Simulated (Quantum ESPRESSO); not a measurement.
## Collinear magnetic orders of CrBr2 with Quantum ESPRESSO

Aim: find out which collinear order of CrBr2 costs least.

Program: Quantum ESPRESSO 7.5. Level of theory: PBE with U = 3.5 eV on Cr d (ortho-atomic projectors); plane waves with GBRV 1.5 PBE potentials, no spin-orbit coupling. Results are calculated unless marked as measured.

## 1. Set-up

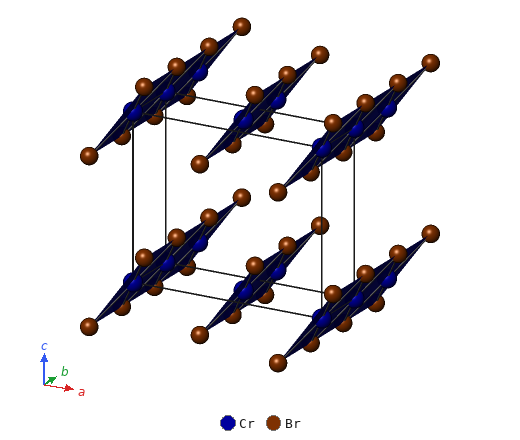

Start, viewed slightly off an axis; chromium blue, bromine brown. 1×2×1 cells are drawn. This picture shows the conventional cell, with its axes. Some periodic images of atoms are drawn too.

The cell comes from Materials Project 2023-11-01, a database of computed structures, and need not be the stable phase.

## 2. Run 1 (ferro +)

The signs are those of the starting moments on the seeded atoms, the atoms that are given a moment.

The input, pw.in:

```
&CONTROL
  calculation = 'scf'
  prefix = 'pwscf'
  outdir = './tmp'
  pseudo_dir = './pseudo'
  disk_io = 'nowf'
/
&SYSTEM
  ibrav = 0
  celldm(1) = 8
  nat = 3
  ntyp = 2
  ecutwfc = 40
  ecutrho = 280
  nbnd = 23
  occupations = 'smearing'
  smearing = 'fd'
  degauss = 0.00367493
  nspin = 2
  starting_magnetization(1) = 0.2143
  starting_magnetization(2) = 0
/
&ELECTRONS
  conv_thr = 6d-09
  electron_maxstep = 150
  mixing_beta = 0.3
/
ATOMIC_SPECIES
Cr     51.9961 cr_pbe_v1.5.uspp.F.UPF
Br     79.9040 br_pbe_v1.4.uspp.F.UPF
CELL_PARAMETERS alat
   0.8845498546720   -0.4325240586408    0.0000000000000
   0.8845498546720    0.4325240586408    0.0000000000000
  -0.1716927205632    0.0000000000000    1.5273583845774
ATOMIC_POSITIONS crystal
Cr      0.0000000000    0.0000000000    0.0000000000
Br      0.6457740000    0.6457740000    0.2332280000
Br      0.3542260000    0.3542260000    0.7667720000
K_POINTS automatic
10 10 6 0 0 0
HUBBARD {ortho-atomic}
U Cr-3d 3.5000
```

Run with:

```bash
$ OMP_NUM_THREADS=1 mpirun -n 4 pw.x -nk 4 -in pw.in > pw.out
```

The program printed:

```text
Program PWSCF v.7.5 starts

     Message from routine setup:
     using ibrav=0 with symmetry is DISCOURAGED, use correct ibrav instead

     K-points division:     npool     =       4
     Subspace diagonalization in iterative solution of the eigenvalue problem:

     G-vector sticks info
     --------------------
     sticks:   dense  smooth     PW     G-vecs:    dense   smooth      PW
     Sum        1087     617    195                47327    20441    3717

     Using Slab Decomposition

     bravais-lattice index     =            0
     lattice parameter (alat)  =       8.0000  a.u.
     unit-cell volume          =     598.3751 (a.u.)^3
     number of atoms/cell      =            3
     number of atomic types    =            2
     number of electrons       =        28.00
     number of Kohn-Sham states=           23
     kinetic-energy cutoff     =      40.0000  Ry
     charge density cutoff     =     280.0000  Ry
     scf convergence threshold =      6.0E-09
     mixing beta               =       0.3000
     number of iterations used =            8  plain     mixing
     Exchange-correlation=  SLA  PW   PBX  PBC
                           (   1   4   3   4   0   0   0)
     Hubbard projectors: ortho-atomic
     Hubbard parameters of DFT+U (Dudarev formulation) in eV:
     U(Cr-3d) =  3.5000

     Internal variables: lda_plus_u =T, lda_plus_u_kind = 0

     Internal variables: orbital_resolved =F, hub_pot_fix =F, apply_U = F

     celldm(1)=   8.000000  celldm(2)=   0.000000  celldm(3)=   0.000000
     celldm(4)=   0.000000  celldm(5)=   0.000000  celldm(6)=   0.000000

     crystal axes: (cart. coord. in units of alat)
               a(1) = (   0.884550  -0.432524   0.000000 )
               a(2) = (   0.884550   0.432524   0.000000 )
               a(3) = (  -0.171693   0.000000   1.527358 )

     reciprocal axes: (cart. coord. in units 2 pi/alat)
               b(1) = (  0.565259 -1.156005  0.063542 )
               b(2) = (  0.565259  1.156005  0.063542 )
               b(3) = ( -0.000000  0.000000  0.654725 )

     PseudoPot. # 1 for Cr read from file:
     cr_pbe_v1.5.uspp.F.UPF
     Pseudo is Ultrasoft + core correction, Zval = 14.0
     Generated by new atomic code, or converted to UPF format
     Using radial grid of  857 points,  6 beta functions with:
                l(1) =   0
                l(2) =   0
                l(3) =   1
                l(4) =   1
                l(5) =   2
                l(6) =   2
     Q(r) pseudized with  8 coefficients,  rinner =    0.950   0.950   0.950
                                                       0.950   0.950

     PseudoPot. # 2 for Br read from file:
     br_pbe_v1.4.uspp.F.UPF
     Pseudo is Ultrasoft + core correction, Zval =  7.0
     Generated by new atomic code, or converted to UPF format
     Using radial grid of  879 points,  6 beta functions with:
                l(1) =   0
                l(2) =   0
                l(3) =   1
                l(4) =   1
                l(5) =   2
                l(6) =   2
     Q(r) pseudized with  8 coefficients,  rinner =    1.100   1.100   1.100
                                                       1.100   1.100

     atomic species   valence    mass     pseudopotential
     Cr               14.00    51.99610     Cr( 1.00)
     Br                7.00    79.90400     Br( 1.00)

     Starting magnetic structure
     atomic species   magnetization
     Cr              0.214
     Br              0.000

      4 Sym. Ops., with inversion, found

   Cartesian axes

     site n.     atom                  positions (alat units)
         1        Cr     tau(   1) = (   0.0000000   0.0000000   0.0000000  )
         2        Br     tau(   2) = (   1.1023950   0.0000000   0.3562227  )
         3        Br     tau(   3) = (   0.4950119   0.0000000   1.1711356  )

     number of k points=   172  Fermi-Dirac smearing, width (Ry)=  0.0037

     Number of k-points >= 100: set verbosity='high' to print them.

     Dense  grid:    47327 G-vectors     FFT dimensions: (  45,  45,  72)

     Smooth grid:    20441 G-vectors     FFT dimensions: (  32,  32,  50)

     Check: negative core charge=   -0.000002
     Generating pointlists ...
     new r_m :   0.2480 (alat units)  1.9839 (a.u.) for type    1
     new r_m :   0.2480 (alat units)  1.9839 (a.u.) for type    2

     Initial potential from superposition of free atoms

     starting charge      26.9999, renormalised to      28.0000

     negative rho (up, down):  8.307E-04 5.366E-04

     STARTING HUBBARD OCCUPATIONS:

     =================== HUBBARD OCCUPATIONS ===================
     ------------------------ ATOM    1 ------------------------
     Tr[ns(  1)] (up, down, total) =   3.40000  0.00000  3.40000
     Atomic magnetic moment for atom   1 =   3.40000
     [... lines left out ...]
     Number of occupied Hubbard levels =    3.4000

     Atomic wfc used for Hubbard projectors are orthogonalized

     Starting wfcs are   18 randomized atomic wfcs +    5 random wfcs

     Self-consistent Calculation

     iteration #  1     ecut=    40.00 Ry     beta= 0.30
     Davidson diagonalization with overlap
     ethr =  1.00E-02,  avg # of iterations =  6.1

     =================== HUBBARD OCCUPATIONS ===================
     ------------------------ ATOM    1 ------------------------
     Tr[ns(  1)] (up, down, total) =   4.21891  0.22186  4.44077
     Atomic magnetic moment for atom   1 =   3.99705
     [... lines left out ...]
     Number of occupied Hubbard levels =    4.4408

     Threshold (ethr) on eigenvalues was too large:
     Diagonalizing with lowered threshold

     Davidson diagonalization with overlap
     ethr =  5.45E-04,  avg # of iterations =  2.2

     negative rho (up, down):  4.450E-04 8.684E-04

     total energy              =    -269.22042194 Ry
     estimated scf accuracy    <       0.16656678 Ry

     total magnetization       =     4.00 Bohr mag/cell
     absolute magnetization    =     4.26 Bohr mag/cell

     iteration #  2     ecut=    40.00 Ry     beta= 0.30
     Davidson diagonalization with overlap
     ethr =  5.95E-04,  avg # of iterations =  1.9

     negative rho (up, down):  1.301E-05 1.841E-03

     total energy              =    -269.25083620 Ry
     estimated scf accuracy    <       0.03733675 Ry

     total magnetization       =     4.00 Bohr mag/cell
     absolute magnetization    =     4.19 Bohr mag/cell

     iteration #  3     ecut=    40.00 Ry     beta= 0.30
     Davidson diagonalization with overlap
     ethr =  1.33E-04,  avg # of iterations =  3.1

     negative rho (up, down):  0.000E+00 3.755E-03

     total energy              =    -269.26135094 Ry
     estimated scf accuracy    <       0.01078545 Ry

     total magnetization       =     4.00 Bohr mag/cell
     absolute magnetization    =     4.24 Bohr mag/cell

     [... further iterations left out ...]

     iteration # 10     ecut=    40.00 Ry     beta= 0.30
     Davidson diagonalization with overlap
     ethr =  1.44E-09,  avg # of iterations =  2.0

     negative rho (up, down):  0.000E+00 5.484E-03

     total energy              =    -269.26479473 Ry
     estimated scf accuracy    <       0.00000005 Ry

     total magnetization       =     4.00 Bohr mag/cell
     absolute magnetization    =     4.26 Bohr mag/cell

     iteration # 11     ecut=    40.00 Ry     beta= 0.30
     Davidson diagonalization with overlap
     ethr =  1.86E-10,  avg # of iterations =  2.0

     negative rho (up, down):  0.000E+00 5.484E-03

     total energy              =    -269.26479494 Ry
     estimated scf accuracy    <       0.00000003 Ry

     total magnetization       =     4.00 Bohr mag/cell
     absolute magnetization    =     4.26 Bohr mag/cell

     iteration # 12     ecut=    40.00 Ry     beta= 0.30
     Davidson diagonalization with overlap
     ethr =  1.04E-10,  avg # of iterations =  2.0

     negative rho (up, down):  0.000E+00 5.484E-03

     total energy              =    -269.26479506 Ry
     estimated scf accuracy    <          9.5E-09 Ry

     total magnetization       =     4.00 Bohr mag/cell
     absolute magnetization    =     4.26 Bohr mag/cell

     iteration # 13     ecut=    40.00 Ry     beta= 0.30
     Davidson diagonalization with overlap
     ethr =  3.41E-11,  avg # of iterations =  2.0

     negative rho (up, down):  0.000E+00 5.484E-03

     Magnetic moment per site  (integrated on atomic sphere of radius R)
     atom   1 (R=0.248)  charge= 12.0785  magn=  3.6016
     atom   2 (R=0.248)  charge=  4.8644  magn= -0.0380
     atom   3 (R=0.248)  charge=  4.8644  magn= -0.0380

     End of self-consistent calculation

     =================== HUBBARD OCCUPATIONS ===================
     ------------------------ ATOM    1 ------------------------
     Tr[ns(  1)] (up, down, total) =   4.21504  0.22111  4.43615
     Atomic magnetic moment for atom   1 =   3.99393
     [... lines left out ...]
     Number of occupied Hubbard levels =    4.4361

     Number of k-points >= 100: set verbosity='high' to print the bands.

     the Fermi energy is     4.5329 ev

!    total energy              =    -269.26479515 Ry
     estimated scf accuracy    <          1.4E-09 Ry
     smearing contrib. (-TS)   =      -0.00000000 Ry
     internal energy E=F+TS    =    -269.26479515 Ry

     The total energy is F=E-TS. E is the sum of the following terms:
     one-electron contribution =    -173.83107064 Ry
     hartree contribution      =      94.36717925 Ry
     xc contribution           =     -74.95739927 Ry
     ewald contribution        =    -114.90309980 Ry
     Hubbard energy            =       0.05959531 Ry

     total magnetization       =     4.00 Bohr mag/cell
     absolute magnetization    =     4.26 Bohr mag/cell

     convergence has been achieved in  13 iterations

=------------------------------------------------------------------------------=
   JOB DONE.
=------------------------------------------------------------------------------=
```

It took 3 min on 4 MPI ranks of Arm Neoverse N1, shared host; peak memory 0.82 GiB.

Spin moment in the atom's sphere by atom:

| atom | spin moment in the atom's sphere (μB) |
| --- | --- |
| Cr1 | 3.60 |
| Br2 | -0.04 |
| Br3 | -0.04 |

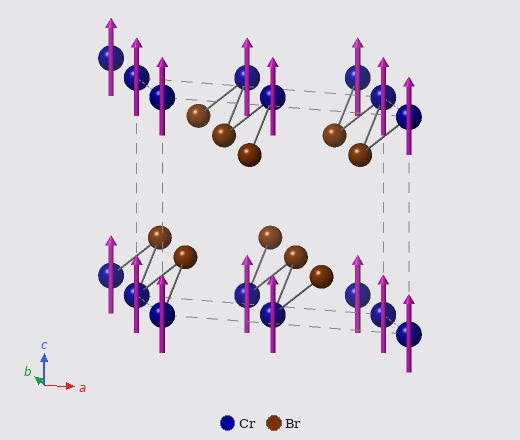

Spin moment in the atom's sphere as arrows, the longest 3.60 μB. Up and down stand for the sign. Arrows give size and sign along the axis of quantisation, drawn up and down the page. Bonds to atoms that aren't drawn are left out. 1×2×1 conventional cells are drawn. Some periodic images of atoms are drawn too.

Read from the output:

* smearing term TS: 1.98e-10 eV
* magnetization: 4 μB
* absolute magnetization: 4.264 μB
* final state: ferromagnetic

(Continued in part 2 of 2.)

[Logs and program files are shortened in this print: banners, set-up blocks, solver, clock and traceback lines can be left out without a mark of their own.]

[Logs are printed without paths, hosts, clocks, repeated set-up lines and the standing remarks that a program may print on its own settings, such as how far it seeks lower states.]

[Hosts, paths, dates, database ids (printed as entryN), source tags and the programs' standing remarks are cut or masked in the printed files.]

[Where a cell is said to come from a database of computed structures, the database is the Materials Project.]
